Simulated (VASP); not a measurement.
# Bands of Al₂O₃ along high-symmetry lines

Corundum (Al₂O₃) (space group R3̄c, No. 167), with a = 4.734 Å and c = 12.903 Å. The bands below were calculated in VASP with the LDA functional (6 × 6 × 6 k-points). Dots are the computed points. Zero is the top of the valence band.

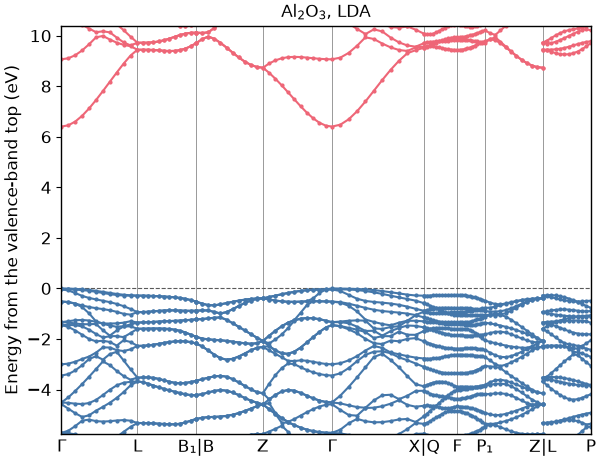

Both band edges lie at Γ on this path. The smallest gap on the path, 6.40 eV, is a vertical one to within 0.01 eV. Gaps from LDA tend to fall short of measured ones, often by a third or more.

| point | highest filled (eV) | lowest empty (eV) | difference (eV) |
| --- | --- | --- | --- |
| Γ | 0.00 | 6.40 | 6.40 |
| L | −0.28 | 9.45 | 9.73 |
| B₁ | −0.52 | 9.70 | 10.23 |
| B | −0.52 | 9.70 | 10.23 |
| Z | −0.39 | 8.73 | 9.13 |
| X | −0.29 | 9.52 | 9.81 |
| Q | −0.29 | 9.52 | 9.81 |
| F | −0.26 | 9.44 | 9.70 |
| P₁ | −0.48 | 9.71 | 10.19 |

The run (VASP, SCF and bands, LDA, Al2O3, 10 atoms, k-mesh 6×6×6, cutoff 520 eV) took 2.1 min on 4 MPI ranks of AMD EPYC 7R43 (Zen 3), shared host.
